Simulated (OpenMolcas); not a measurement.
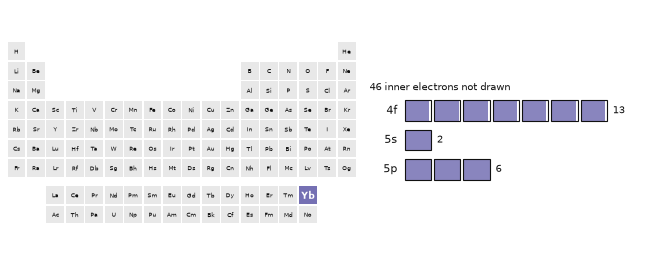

**Figure 1.** Left, the place of ytterbium in the periodic table; right, the outer shells of the leading configuration of the lowest level: a box for each of the 2l + 1 orbitals, shaded by the share of the shell that is filled, with the electron count at the right.

## Run report: Yb³⁺, multiconfigurational calculation

System: Yb³⁺, among 8 point charges of −0.5 e at 2.54 Å, hexagonal bipyramid (D6h), axial distortion 1.1, whose field is part of the energies.
Method: state-averaged SS-CASPT2, IPEA shift 0.25, imaginary shift 0.1 hartree, closed shells 5s 5p correlated, active space 13 electrons in the shell 4f, basis ANO-RCC-VDZP, DKH2 scalar Hamiltonian, spin-orbit coupling by RASSI with atomic mean-field integrals (OpenMolcas).

### The input
```
&GATEWAY
Coord
1

Yb 0.0 0.0 0.0
Basis=ANO-RCC-VDZP
Group=XYZ
NoMove
AngMom=0.0 0.0 0.0
AMFI
XField
4 Angstrom 0
2.540000 0.000000 0.000000 -0.500000
1.270000 2.199705 0.000000 -0.500000
1.270000 -2.199705 0.000000 -0.500000
0.000000 0.000000 2.794000 -0.500000
&SEWARD
&RASSCF
FileOrb=start.orb
Symmetry=2
Spin=2
nActEl=13 0 0
Inactive=15 12
Ras2=0 7
CIRoot=7 7 1
SDav=7
CIMx=300
Iter=120 100
PrWF=0.3
OrbListing=Nothing
MaxOrb=0
>>> COPY $Project.JobIph JOB001
&RASSI
NrOfJobIphs=1 7
1 2 3 4 5 6 7
IphNames
JOB001
EJob
SpinOrbit
DIPRint=1.0
SOCoupling=1000.0
Subsets=2
Property=9
'ANGMOM' 1 'ANGMOM' 2 'ANGMOM' 3 'MLTPL  1' 1 'MLTPL  1' 2 'MLTPL  1' 3
'AMFI' 1 'AMFI' 2 'AMFI' 3
SOProperty=3
'ANGMOM' 1 'ANGMOM' 2 'ANGMOM' 3
>>> COPY JOB001 $Project.JobIph
&CASPT2
Multistate=7 1 2 3 4 5 6 7
NoMult
Frozen=14 9
IPEA=0.25
Imaginary=0.1
MaxIter=60
WThr=0.0 0.3 0.05
PrWF=0.5
NoMix
```

The file start.orb holds starting orbitals from an earlier step. A driver script formed the levels outside the program, from RASSI's spin-orbit matrix and the CASPT2 energies (for multi-state variants, the effective Hamiltonian), averaged over the components of each term or state. The log and the time are those of the CASPT2 step.

Run as:
```bash
OMP_NUM_THREADS=1 MOLCAS_MEM=2252 MOLCAS_PROJECT=a pymolcas a.inp > a.log  # once for each step of the input, in one work folder
```

### The program's output (extracts)
```
--- CASPT2 ---
Orbital specifications:
      -----------------------

      Symmetry species                           1   2
                                                ag  au
      Frozen orbitals                           14   9
      Inactive orbitals                          1   3
      Active orbitals                            0   7
      Secondary orbitals                        21  13
      Deleted orbitals                           0   0
      Number of basis functions                 36  32
Type of calculation                        SS-CASPT2
      Fock operator                              state-specific
      IPEA shift                                 0.25
      Real shift                                 0.00
      Imaginary shift                            0.10
      The input orbitals will be transformed to quasi-canonical
Reference energy:      -14047.4751410811
      E2 (Non-variational):      -0.7811224775
      Shift correction:          -0.0001783563
      E2 (Variational):          -0.7813008338
      Total energy:          -14048.2564419149
      Residual norm:              0.0000004571
      Reference weight:           0.90310
      Contributions to the CASPT2 correlation energy
      Active & Virtual Only:         -0.4692802402
      One Inactive Excited:          -0.1910151101
      Two Inactive Excited:          -0.1208271272
Reference energy:      -14047.4750170047
      E2 (Non-variational):      -0.7810937352
      Shift correction:          -0.0001783520
      E2 (Variational):          -0.7812720871
      Total energy:          -14048.2562890918
      Residual norm:              0.0000004595
      Reference weight:           0.90310
      Contributions to the CASPT2 correlation energy
      Active & Virtual Only:         -0.4692547007
      One Inactive Excited:          -0.1910117106
      Two Inactive Excited:          -0.1208273239
::    CASPT2 Root  1     Total energy: -14048.25644191
::    CASPT2 Root  2     Total energy: -14048.25628909
::    CASPT2 Root  3     Total energy: -14048.25434942
::    CASPT2 Root  4     Total energy: -14048.25434926
::    CASPT2 Root  5     Total energy: -14048.25417441
::    CASPT2 Root  6     Total energy: -14048.25417441
::    CASPT2 Root  7     Total energy: -14048.25393574
```

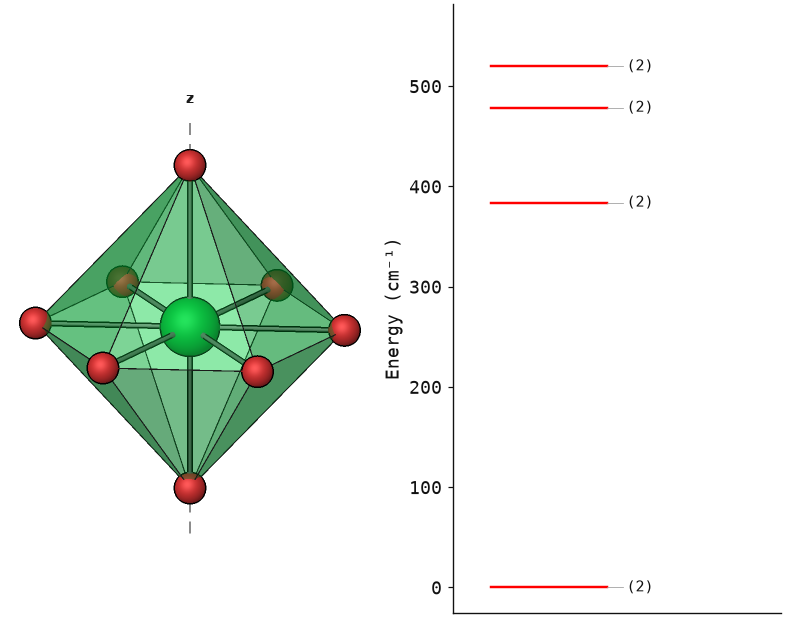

**Figure 2.** Yb³⁺ (4f¹³) among 8 point charges of −0.5 e at 2.54 Å, arranged as: hexagonal bipyramid (D6h), axial distortion 1.1, with its levels. Labels give the representation in O, Td, D4 or D3 as the site allows (double group for half-integer spin) where it could be assigned and, in brackets, the degeneracy; spin-free states, where drawn, share the zero of the spin-orbit levels. The ground level is a Kramers doublet, 100 % from states of spin multiplicity 2, effective J = 3.50, with |mJ| = 7/2 the largest share (100 %). Its principal g values are 0.11, 0.11 and 8.00, easy-axis. The next level lies at 384 cm⁻¹. The lowest J multiplet spreads over 520 cm⁻¹.

### Key numbers

- outcome: converged
- energy of the lowest spin-free term: −14048.25644 hartree
- energy of the lowest spin-orbit level: −14048.27697 hartree
- CASPT2 correlation energy: −0.7813 hartree
- largest spread among components of a term: 0.0 cm⁻¹
- lowest reference weight: 0.903
- hardware: 1 thread of Intel Xeon (Granite Rapids), 64 GiB of memory available, shared host
- wall time: 0.97 s

### Remarks

Limits: point charges have no covalency.
